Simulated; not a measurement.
Single-point calculation, with input and output: Hf5O9 (charge +2)

System: Hf5O9 (defect cell, 14 atoms in the cell, total charge +2).
Method: DFT PBEsol, scalar-relativistic, plane waves, PAW, PAW set soft_1, no spin polarisation.

The structure derives from an entry of the Crystallography Open Database. Figures and captions count atoms from 1; the log counts them from 0 in places.

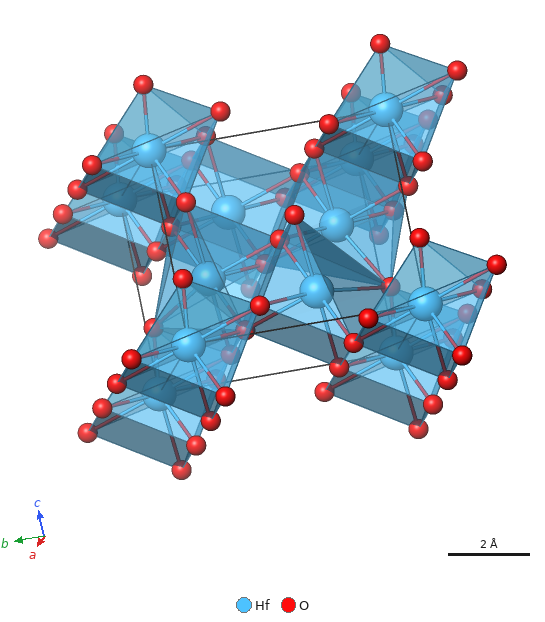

The structure (polyhedral view of the cell of the calculation, seen at an oblique angle; polyhedra are completed across the faces of the cell).

The input:
```yaml
crystal:
  lattice:
    - [0.0, 0.0, 5.0445920065]
    - [5.0445920065, -2.5222960033, 2.5222960033]
    - [2.5222960033, 5.0445920065, 2.5222960033]
  atoms:
    - { symbol: Hf, position: [0.8, 0.6, 0.8] }
    - { symbol: Hf, position: [1.0, 1.0, 0.0] }
    - { symbol: Hf, position: [0.2, 0.4, 0.2] }
    - { symbol: Hf, position: [0.4, 0.8, 0.4] }
    - { symbol: Hf, position: [0.6, 0.2, 0.6] }
    - { symbol: O, position: [0.25, 0.5, 0.5] }
    - { symbol: O, position: [0.45, 0.9, 0.7] }
    - { symbol: O, position: [0.65, 0.3, 0.9] }
    - { symbol: O, position: [0.85, 0.7, 0.1] }
    - { symbol: O, position: [0.15, 0.3, 0.9] }
    - { symbol: O, position: [0.35, 0.7, 0.1] }
    - { symbol: O, position: [0.671969626, 0.0207071653, 0.2603535827] }
    - { symbol: O, position: [0.75, 0.5, 0.5] }
    - { symbol: O, position: [0.95, 0.9, 0.7] }
total_charge: 2
basis:
  ecutwfc: 420
kpoints:
  mp_grid: { grid: [4, 4, 4] }
hamiltonian:
  xc: pbesol
  pseudopotentials: { kind: paw, paw: { folder: soft_1 } }
scf:
  occupations: { method: gaussian, width: 0.05 }
output:
  forces: true
  stress: true
  eigenvalues: true
  write_density: true
  write_potential: true
  elf: true
  volumetric_format: npy
```

Run on 4 threads of Intel Xeon (Granite Rapids), 12 GiB of memory available, shared host.

Command:
```bash
dft run input.yaml --threads 4 --pin off --max-ram 8192MiB --backend cpu --events-out ev --progress --plain --runs-dir out
```

Output:
```
Warning: [file] the record states the generating functional pbe (its physics header spells it `PBE`), which answers neither for hamiltonian.xc's functional nor for the pbesol family's — results may be inconsistent (PPs are generated against a specific XC)
Warning: [file] the record states the generating functional pbe (its physics header spells it `PBE`), which answers neither for hamiltonian.xc's functional nor for the pbesol family's — results may be inconsistent (PPs are generated against a specific XC)
Engine: dft, x86_64-unknown-linux-gnu
Pseudopotentials: kind: paw
Pseudopotential: Hf, paw, valence charge 26, recommended cutoff 420 eV (normal), [file]
Pseudopotential: O, paw, valence charge 6, recommended cutoff 420 eV (normal), [file]
Functional definition: PBEsol
  exchange = pbesol_x
  correlation = pbesol_c
Crystal: 14 atoms, lattice volume = 160.468 Å³
Basis set: ecut = 420 eV, 3149 PW (Γ), exchange–correlation on 72×90×90 points (8 copies of the dense FFT grid, shifted against one another)
Bands: 110, of which v1, the nominal top of the filled ones, is band 91 counted from 1 (90 counted from 0)
Symmetry: 1 space group operations
Space group: P1 (ITA 1), of the structure as read, at distance tolerance 5.4e-5 Å
k-points: 36 of 64 (time reversal used)
Non-local potential: Hf, projectors of the file, l = 0: 3, l = 1: 2, l = 2: 2, l = 3: 3
Non-local potential: O, projectors of the file, l = 0: 2, l = 1: 2, l = 2: 1
PAW form: soft (Blöchl's): semilocal exchange-correlation on the pseudo side does not see the compensation charge
PAW frozen core: Hf, regenerated for the run's functional, and the local potential with it (the file was generated under x = pbe(κ = 0.804, μ = 0.2195149727645171), c = pbe(β = 0.06672455060314922))
PAW frozen core: O, regenerated for the run's functional, and the local potential with it (the file was generated under x = pbe(κ = 0.804, μ = 0.2195149727645171), c = pbe(β = 0.06672455060314922))
PAW one-centre angular grid: Hf, 590 points (default); XC on 64 Gauss nodes
PAW one-centre angular grid: O, 110 points (default); XC on 64 Gauss nodes
Initial density: superposition of atomic densities (chi_scale 0.1, normalization cell, long waves kept (reshape's long-wave potential 0.10 eV rms))
Initial wavefunctions: pseudopotential atomic-orbital guess
Functional: x = pbesol(κ = 0.804, μ = 0.12345679012345678), c = pbesol(β = 0.046)
SCF iter   1: F=—  HF=-83107.091347 eV  |F-HF|=—  |Δ(HF+E_count)|=         —  Δρ=1.47e-1  dr2=3.11e1  ethr=3.10e-3  ⟨swp⟩=5.9  Hψ=12245  notcnv=0  defer=252
preconditioner: auto → Resta (q_TF=auto, 2.786 Å⁻¹)  ε∞=4.7  [insulator: Δε(μ)=0.802 eV  Ē_g=19.988 eV  σ=0.050 eV  W_gap=1.00  n_scr=62 (ndim 8)  ℏωp=38.4 eV  f_vac=0.000  D(μ)=0.00/eV (n_scr^D=0)  ε∞_Penn≈4.7]
SCF iter   2: F=—  HF=-83097.850415 eV  |F-HF|=—  |Δ(HF+E_count)|=    9.24e0  Δρ=6.10e-2  dr2=6.53e0  ethr=3.10e-3  ⟨swp⟩=3.0  Hψ=8287  notcnv=0  defer=461
SCF iter   3: F=—  HF=-83095.093279 eV  |F-HF|=—  |Δ(HF+E_count)|=    2.76e0  Δρ=2.08e-2  dr2=9.68e-1  ethr=3.10e-3  ⟨swp⟩=2.7  Hψ=6856  notcnv=0  defer=461
SCF iter   4: F=—  HF=-83094.643038 eV  |F-HF|=—  |Δ(HF+E_count)|=   4.50e-1  Δρ=1.12e-2  dr2=1.74e-1  ethr=5.32e-4  ⟨swp⟩=3.0  Hψ=7293  notcnv=0  defer=461
SCF iter   5: F=—  HF=-83094.719323 eV  |F-HF|=—  |Δ(HF+E_count)|=   7.63e-2  Δρ=3.47e-3  dr2=2.48e-2  ethr=9.57e-5  ⟨swp⟩=2.8  Hψ=7046  notcnv=0  defer=461
SCF iter   6: F=—  HF=-83094.715493 eV  |F-HF|=—  |Δ(HF+E_count)|=   3.83e-3  Δρ=1.05e-3  dr2=2.07e-3  ethr=1.36e-5  ⟨swp⟩=2.0  Hψ=6135  notcnv=0  defer=461
SCF iter   7: F=—  HF=-83094.717924 eV  |F-HF|=—  |Δ(HF+E_count)|=   2.43e-3  Δρ=6.07e-4  dr2=4.54e-4  ethr=1.14e-6  ⟨swp⟩=2.0  Hψ=6705  notcnv=0  defer=461
SCF iter   8: F=—  HF=-83094.717533 eV  |F-HF|=—  |Δ(HF+E_count)|=   3.91e-4  Δρ=2.72e-4  dr2=1.06e-4  ethr=2.49e-7  ⟨swp⟩=3.0  Hψ=7590  notcnv=0  defer=461
SCF iter   9: F=—  HF=-83094.717594 eV  |F-HF|=—  |Δ(HF+E_count)|=   6.09e-5  Δρ=6.53e-5  dr2=7.35e-6  ethr=5.80e-8  ⟨swp⟩=2.0  Hψ=6771  notcnv=0  defer=461
SCF iter  10: F=—  HF=-83094.717388 eV  |F-HF|=—  |Δ(HF+E_count)|=   2.06e-4  Δρ=2.28e-5  dr2=8.13e-7  ethr=4.04e-9  ⟨swp⟩=2.3  Hψ=7008  notcnv=0  defer=461
SCF iter  11: F=—  HF=-83094.717388 eV  |F-HF|=—  |Δ(HF+E_count)|=   4.76e-7  Δρ=7.62e-6  dr2=9.70e-8  ethr=5.49e-11  ⟨swp⟩=20.4  Hψ=44304  notcnv=0
SCF iter  12: F=-83094.717388 eV  HF=-83094.717388 eV  |F-HF|=2.74e-8  |Δ(HF+E_count)|=   2.08e-8  Δρ=3.43e-6  dr2=1.83e-8  ethr=5.33e-11  ⟨swp⟩=13.5  Hψ=38206  notcnv=0
SCF 1 converged in 12 iterations: F = -83094.717388 eV  dr2 = 1.83e-8
  greatest PAW one-centre occupation: 0.999 electrons in one spin orbital (limit 2), on the Hf atom at site 0 (counted from 0), in its partial waves of l = 3
```

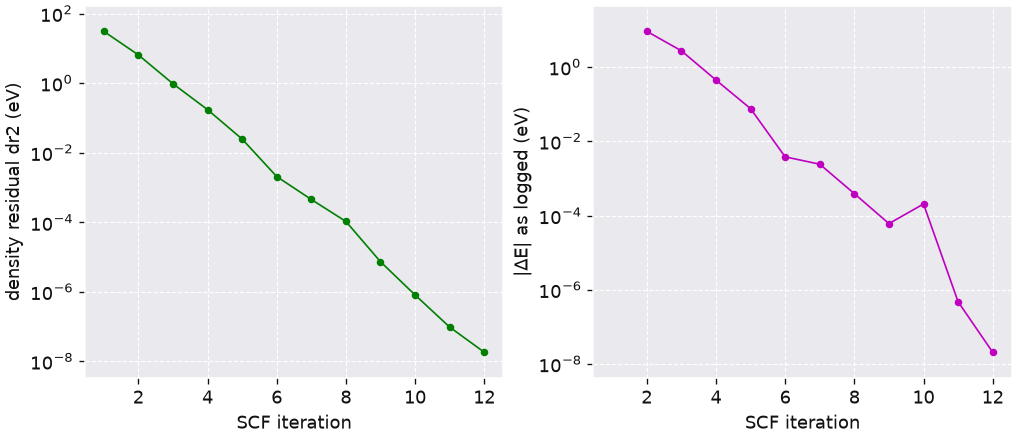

Convergence of the self-consistent field: density residual dr2 and size of the energy change against the SCF iteration. The residual falls at every step.

```
SCF converged after 12 iterations
Free energy (F): -83094.717388 eV
Harris-Foulkes:  -83094.717388 eV  (|F-HF|=2.74e-8)
Internal energy: -83094.717388 eV  (E = F + TS)
E sigma→0 (E₀):  -83094.717388 eV
Fermi energy:    14.850522 eV
--- Per-component energies (eV) ---
  E_band       = -71.035773
  E_kinetic    = 3502.164763
  E_local      = -35293.325662  (includes V_loc(G=0)·N_el)
  E_nonlocal   = 819.511750
  E_hartree    = 16828.119589
  E_xc         = -1936.018347
  E_vxc        = -2059.879135  (∫ρ·V_xc dr)
  E_paw        = -39294.139406  (= ΣΔE_a)
  E_vpaw       = -695.754175  (= ΣTr[D̂ρ^β])
  E_aug_tail   = 0.007615  (compensation charges beyond the density's cutoff)
  E_ewald      = -27727.610561
  E_core_change = 6.572872  (= ΣΔE_core)
  E_smearing   = -0.000000  (= −TS)
  E_closure    = 0.000000  (closes the sum)
  E_deformation_potential = 46.634844  (in the stress; not in F)
  Σ components = -83094.717388   (vs F -83094.717388, Δ=0.00e0)
--- Forces (eV/Å), atoms counted from 1 ---
  atom   1  Hf     0.47276634     0.27870647     0.00643064
  atom   2  Hf    -5.25786754    -7.64878049     2.32772314
  atom   3  Hf     3.20289703    -3.96021770     1.16585954
  atom   4  Hf    -2.88448412     2.95103943     2.05777187
  atom   5  Hf     1.94886842     3.10837003    -1.60952997
  atom   6  O     -1.61539886     0.04994711     0.02021664
  atom   7  O     -0.56754993    -1.25459326     0.34837941
  atom   8  O      0.24114467     0.26781666    -0.47790596
  atom   9  O     -3.66235379     0.30731023    -0.50896438
  atom  10  O     -0.41885877     1.59873607     0.78636473
  atom  11  O      1.39565819     0.67483697    -0.17058327
  atom  12  O      8.92408604     6.18383765    -3.84539855
  atom  13  O     -1.98293441    -0.46922495    -0.39771593
  atom  14  O      0.20409128    -2.08778997     0.29734149
  max |Σ_I F_I| component: 6.45e-5 eV/Å
--- Stress (GPa, compression-positive) ---
       10.082935       4.344469      -2.661189
        4.344469       9.965406      -7.279258
       -2.661189      -7.279259      12.235211
  P = ⅓ Tr σ = 10.7612 GPa (107.612 kbar)
--- Band table (eV; the first three rows and the last of 36) ---
  k-point 0: bands = ["-46.8825", "-46.6397", "-46.6212", "-45.9111", "-45.6181", "-15.6909", "-15.5550", "-15.5127", "-15.4729", "-15.3616", "-15.3543", "-15.2868", "-15.2382", "-15.1626", "-14.9751", "-14.6631", "-14.6478", "-14.6004", "-14.4652", "-14.3081", "-4.1121", "-2.8024", "-2.4561", "-2.3480", "-2.3181", "-2.1679", "-1.8568", "-1.7930", "-1.2017", "3.1802", "3.1886", "3.2072", "3.2332", "3.2351", "3.2932", "3.3088", "3.4445", "3.4484", "3.4577", "3.4608", "3.4721", "3.4727", "3.4860", "3.4942", "3.5110", "3.5162", "3.5310", "3.5435", "3.5867", "3.6197", "4.2344", "4.2375", "4.2404", "4.2425", "4.2458", "4.2506", "4.2828", "4.5617", "4.5704", "4.5863", "4.6003", "4.6115", "4.6487", "4.6817", "8.8492", "8.9285", "9.2009", "9.2912", "9.3873", "9.5596", "9.6761", "9.8625", "9.8861", "9.9267", "10.4347", "10.9793", "11.3428", "11.4896", "11.6747", "12.1957", "12.3944", "12.7479", "13.0277", "13.3231", "13.4528", "13.5184", "13.6757", "13.7276", "13.9463", "14.1654", "14.4397", "15.1125", "17.6187", "18.0878", "18.4094", "18.9273", "19.1920", "19.4129", "19.6748", "19.7134", "19.8982", "20.0958", "20.3463", "20.9185", "21.1864", "21.2440", "21.4843", "21.7765", "22.1006", "22.3204"]
  k-point 1: bands = ["-46.8824", "-46.6398", "-46.6211", "-45.9111", "-45.6181", "-15.6932", "-15.5610", "-15.5136", "-15.4543", "-15.3798", "-15.3527", "-15.2743", "-15.2377", "-15.1562", "-14.9871", "-14.6559", "-14.6484", "-14.6081", "-14.4674", "-14.3079", "-3.8944", "-2.8801", "-2.5978", "-2.4039", "-2.3232", "-2.1267", "-1.8341", "-1.7500", "-1.3216", "3.1802", "3.1883", "3.2060", "3.2333", "3.2346", "3.2937", "3.3084", "3.4443", "3.4495", "3.4571", "3.4602", "3.4715", "3.4730", "3.4850", "3.4942", "3.5116", "3.5160", "3.5309", "3.5424", "3.5863", "3.6142", "4.2350", "4.2358", "4.2401", "4.2424", "4.2452", "4.2506", "4.2769", "4.5619", "4.5701", "4.5833", "4.5993", "4.6118", "4.6495", "4.6723", "8.4012", "9.1067", "9.2517", "9.3700", "9.4355", "9.5462", "9.8422", "9.9647", "10.1562", "10.4224", "10.6818", "10.7699", "11.2068", "11.4565", "11.6850", "12.1142", "12.3436", "12.4520", "12.9343", "13.0912", "13.2454", "13.3525", "13.5911", "13.8788", "13.9954", "14.2324", "14.4600", "15.2203", "17.5636", "18.0159", "18.6547", "18.9176", "19.1773", "19.4054", "19.5487", "19.8149", "19.9775", "20.1741", "20.4396", "20.9744", "21.2898", "21.3185", "21.5662", "21.8528", "21.9830", "22.3878"]
  k-point 2: bands = ["-46.8824", "-46.6398", "-46.6211", "-45.9112", "-45.6182", "-15.6961", "-15.5683", "-15.5165", "-15.4252", "-15.3910", "-15.3548", "-15.2763", "-15.2287", "-15.1496", "-15.0045", "-14.6535", "-14.6466", "-14.6121", "-14.4694", "-14.3076", "-3.4504", "-3.2512", "-2.6962", "-2.4056", "-2.3483", "-2.0962", "-1.7939", "-1.6775", "-1.4872", "3.1803", "3.1880", "3.2047", "3.2331", "3.2344", "3.2942", "3.3079", "3.4440", "3.4506", "3.4565", "3.4596", "3.4709", "3.4734", "3.4842", "3.4940", "3.5117", "3.5165", "3.5307", "3.5411", "3.5858", "3.6092", "4.2324", "4.2367", "4.2397", "4.2425", "4.2451", "4.2508", "4.2713", "4.5620", "4.5697", "4.5802", "4.5983", "4.6122", "4.6505", "4.6644", "8.1200", "9.0225", "9.1391", "9.5859", "9.7097", "9.8301", "9.8847", "10.2075", "10.3992", "10.6073", "10.9248", "11.0822", "11.1579", "11.2296", "11.4801", "11.6785", "12.0677", "12.1125", "12.7681", "13.0503", "13.2804", "13.3476", "13.5261", "13.9263", "14.0248", "14.1712", "14.5886", "15.3001", "17.5203", "18.0125", "18.7817", "19.0069", "19.1937", "19.3224", "19.5791", "19.7115", "20.1123", "20.2862", "20.5163", "20.9243", "21.2648", "21.3418", "21.5391", "21.9124", "22.1894", "22.4600"]
  k-point 35: bands = ["-46.8824", "-46.6391", "-46.6218", "-45.9111", "-45.6182", "-15.6853", "-15.5885", "-15.5281", "-15.4354", "-15.4172", "-15.3231", "-15.2620", "-15.2311", "-15.1755", "-14.9683", "-14.6612", "-14.6395", "-14.6189", "-14.4576", "-14.3152", "-3.4128", "-2.9804", "-2.8465", "-2.5030", "-2.3689", "-2.0727", "-1.8613", "-1.7587", "-1.5035", "3.1807", "3.1866", "3.2084", "3.2330", "3.2344", "3.2945", "3.3051", "3.4455", "3.4468", "3.4537", "3.4618", "3.4722", "3.4753", "3.4851", "3.4910", "3.5071", "3.5161", "3.5307", "3.5447", "3.5873", "3.5998", "4.2336", "4.2376", "4.2386", "4.2398", "4.2459", "4.2517", "4.2663", "4.5609", "4.5697", "4.5814", "4.5974", "4.6129", "4.6477", "4.6619", "9.1664", "9.3312", "9.4644", "9.7405", "9.8474", "9.9222", "10.0621", "10.2910", "10.3746", "10.6797", "10.7384", "10.9443", "11.3067", "11.3420", "11.5666", "11.7308", "11.8903", "12.1335", "12.2065", "12.5960", "12.7747", "13.1044", "13.1534", "13.4002", "13.5846", "13.7464", "14.3540", "15.8149", "17.9586", "18.2173", "18.6048", "18.9961", "19.0446", "19.1696", "19.4961", "19.7493", "19.7885", "20.2858", "20.5844", "20.7886", "21.1795", "21.3975", "21.7816", "21.9514", "22.1564", "22.3096"]
```

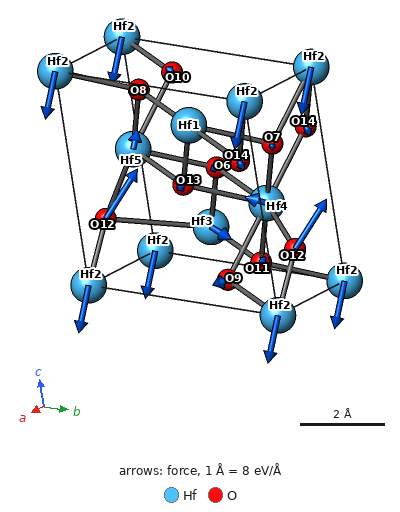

Forces on the atoms as blue arrows (ball-and-stick view of the cell of the calculation, seen slightly off an axis; atoms are numbered from 1 in the order of the input); the smallest are left out. The largest act on O12 (11.52 eV/Å); Hf2 (9.57 eV/Å); Hf3 (5.23 eV/Å); Hf4 (4.61 eV/Å), among others. The geometry is not a stationary point of this energy.

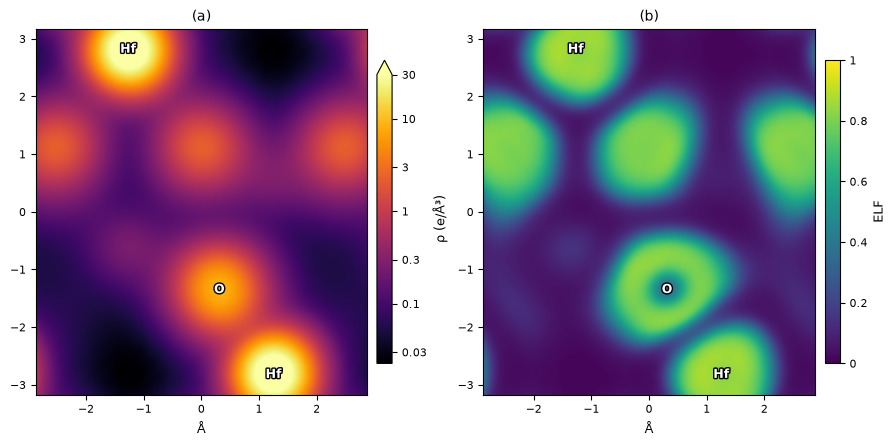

(a) valence electron density; (b) ELF on the (010) plane of the calculation cell. Atoms in the plane: Hf and O. Hf–O (1.75 Å): ρ is about 1.5 e/Å³ halfway; the ELF peaks at about 0.80 in the valence shell of O, 0.5 Å from its nucleus, and drops to about 0.30 between the two atoms. Away from the nuclei the density in this plane falls to 0.02 e/Å³ at its lowest. The strong features right at Hf lie inside the PAW spheres (semicore, d or f shells) and say nothing about bonding. In a PAW calculation such maps are meaningful between the atoms, not at the nuclei.

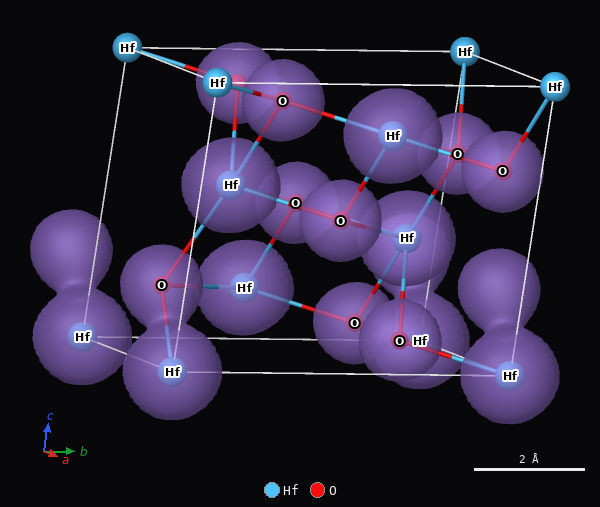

Isosurface of the valence electron density at 1 e/Å³ (purple), seen slightly off an axis. Sticks mark near contacts. The outline is the calculation cell. At this value the density breaks into separate islands; it holds about 80 % of the electrons treated as valence (semicore included). On the grid the lowest density along these lines, outside the cores, is 1.5 e/Å³ (Hf–O, 1.75 Å).

Results in brief:

| quantity | value |
| --- | --- |
| outcome | converged |
| electrons treated | 182 |
| free energy | −83094.7174 eV |
| Fermi energy | 14.851 eV |
| gap on the k-point mesh | 0.52 eV |
| pressure | 10.76 GPa |
| largest force (length of the vector) | 11.518 eV/Å |
| wall time | 19 s (CPU time 71 s) |
| peak memory | 0.99 GiB |

Warnings of the run: the PAW datasets were made with another functional. Spin–orbit coupling is left out, which matters for Hf.
